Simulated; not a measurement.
Single-point calculation, with input and output: CH$_{7}$NSiZn

CH$_{7}$NSiZn, SMILES N[CH2][Zn][SiH3], computed with RKS LC-wPBE/cc-pVTZ.

The geometry comes from this level: PBE0-D4/def2-TZVP.

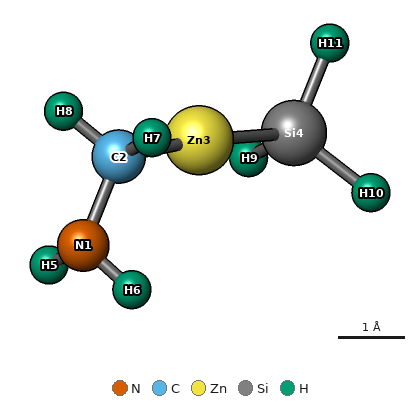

Figure 1. The structure (ball-and-stick view, seen at a tilt; atoms are numbered from 1 in the order of the input). Sticks mark near contacts. Bond lengths as drawn: C–H 1.09 Å, C–N 1.47 Å, C–Zn 1.99 Å, H–N 1.01 Å, H–Si 1.49 Å and Si–Zn 2.39 Å.

**Input file**
```yaml
crystal:
  periodic: [false, false, false]
  atoms:
    - {symbol: N, position_ang: [-0.839158, 1.697565, -1.674616]}
    - {symbol: C, position_ang: [0.421326, 1.441218, -0.957004]}
    - {symbol: Zn, position_ang: [0.425984, -0.123668, 0.266865]}
    - {symbol: Si, position_ang: [0.245825, -2.036824, 1.686746]}
    - {symbol: H, position_ang: [-1.102672, 0.903890, -2.244587]}
    - {symbol: H, position_ang: [-1.602039, 1.853663, -1.028183]}
    - {symbol: H, position_ang: [0.683519, 2.346404, -0.400855]}
    - {symbol: H, position_ang: [1.216924, 1.331684, -1.700272]}
    - {symbol: H, position_ang: [-0.094816, -3.278196, 0.929976]}
    - {symbol: H, position_ang: [-0.809519, -1.874346, 2.730578]}
    - {symbol: H, position_ang: [1.519923, -2.318490, 2.412052]}
basis:
  gaussian: {orbitals: cc-pVTZ}
hamiltonian: {xc: {name: LC-wPBE}}
accuracy: high
scf: {lower_state_search: off}
```

Hardware: 4 CPU threads, shared host.

Run as:
```bash
dft run in.yaml --threads 4 --pin off --events-out ev --progress --plain --max-ram 10444MiB
```

**What the program printed**
```
Functional definition: LC-wPBE
  name "LC-wPBE"
  cite "Vydrov & Scuseria, J. Chem. Phys. 125, 234109 (2006) doi:10.1063/1.2409292"
  cite "Heyd & Scuseria, J. Chem. Phys. 120, 7274 (2004) doi:10.1063/1.1668634"
  cite "Ernzerhof & Perdew, J. Chem. Phys. 109, 3313 (1998) doi:10.1063/1.476928"
  cite "Perdew, Burke & Ernzerhof, Phys. Rev. Lett. 77, 3865 (1996) doi:10.1103/PhysRevLett.77.3865"
  parent pbe
  parameter omega = 0.4/bohr
  exchange = pbe_x_sr(omega) + exact_x_lr(omega)
  correlation = pbe_c
these checks for a lower state are left out or cut short: stability, starts, cluster_reference, orbital_swaps, neighbouring_geometries, increment
4626 factors; integrals over basis functions are off by at most 1.8e-8 eV
858 factors; integrals over basis functions are off by at most 2.8e-9 eV
mean field evaluation 1: about -58924.3777 eV, gradient 5.8e1 eV
mean field evaluation 2: about -58923.8353 eV, gradient 7.7e1 eV
mean field evaluation 4: about -58929.9611 eV, gradient 3.3e0 eV
mean field evaluation 8: about -58929.9890 eV, gradient 2.7e-1 eV
mean field evaluation 16: about -58929.9893 eV, gradient 1.6e-4 eV
mean field -58929.98927324 eV, -2165.6371616101 hartree, gradient 5.1e-8 eV, S^2 0.000000; 0 other end points of the search recorded, 0 dependent functions left out
reference -58929.98927324 eV, -2165.6371616101 hartree; 32, 32 occupied and 228, 228 virtual orbitals, 4626 factors
Total energy: -58929.98927324 eV, -2165.6371616101 hartree
Checks for a lower state left out: stability, starts, cluster_reference, orbital_swaps, neighbouring_geometries, increment
```

**Summary**

- outcome: converged
- total energy: −58929.9893 eV
- wall time: 9.5 s (CPU time 35 s)
- peak memory: 1.6 GiB
